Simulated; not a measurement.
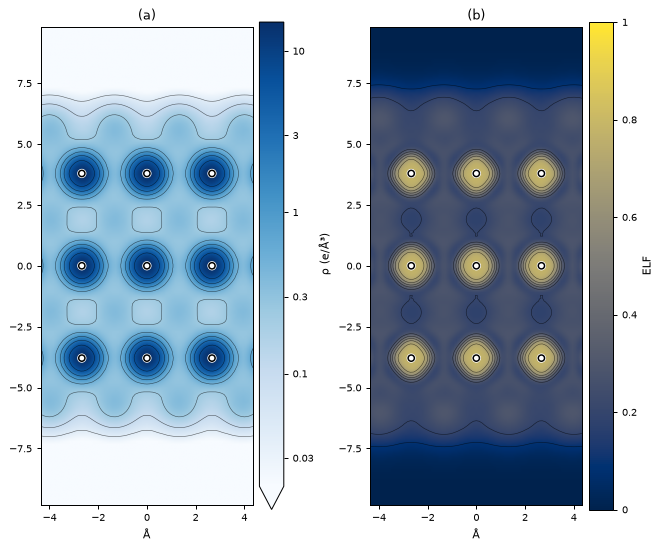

Rh (slab). (a) valence charge density (pseudo); (b) electron localisation function on the (010) plane of the calculation cell, a cut from vacuum to vacuum. Circles mark the nuclei in the plane (Rh).

Computed without spin polarisation.

All numbers below come from DFT PBEsol, scalar-relativistic, plane waves, PAW.

The calculation's input:

```
crystal:
  lattice:
    - [2.6728495618, 0.0, 0.0]
    - [0.0, 2.6728495618, 0.0]
    - [0.0, 0.0, 26.3399403014]
  atoms:
    - { symbol: Rh, position: [0.5, 0.5, 0.2847386864] }
    - { symbol: Rh, position: [0.0, 0.0, 0.3564924576] }
    - { symbol: Rh, position: [0.5, 0.5, 0.4282462288] }
    - { symbol: Rh, position: [0.0, 0.0, 0.5] }
    - { symbol: Rh, position: [0.5, 0.5, 0.5717537712] }
    - { symbol: Rh, position: [0.0, 0.0, 0.6435075424] }
    - { symbol: Rh, position: [0.5, 0.5, 0.7152613136] }
basis:
  ecutwfc: 420
kpoints:
  mp_grid: { grid: [13, 13, 1] }
hamiltonian:
  xc: pbesol
scf:
  occupations: { method: gaussian, width: 0.1 }
output:
  forces: true
  eigenvalues: true
  write_density: true
  write_potential: true
  elf: true
  volumetric_format: npy
relax:
  adjacent_minimum: "off"
  f_tol: 0.02
  max_steps: 60
efield:
  axis: 3
  dipole_correction: true
```

Run with:

```sh
dft run input.yaml --threads 1 --pin off --max-ram 2560MiB --backend cpu --events-out ev --progress --plain --runs-dir out
```

The fields are those of the run's last geometry, not of the input's.

**Interpret the plot.**

The section cuts through Rh sites.
Rh–Rh (2.67 Å): ρ at the midpoint is about 0.38 e/Å³; the ELF is about 0.25 at the midpoint: no shared electron pair shows on this line.
The density dies away to nearly zero in the vacuum.
The features right at Rh lie inside the PAW spheres, where the map follows smoothed inner orbitals and isn't to be read closely.

A run of the PBEsol relaxation behind this (7 atoms in its input) took 7.5 min on one thread of Arm Neoverse N1, with a peak memory of 0.57 GiB. The host was shared, so the time is rough. The program was a development build.
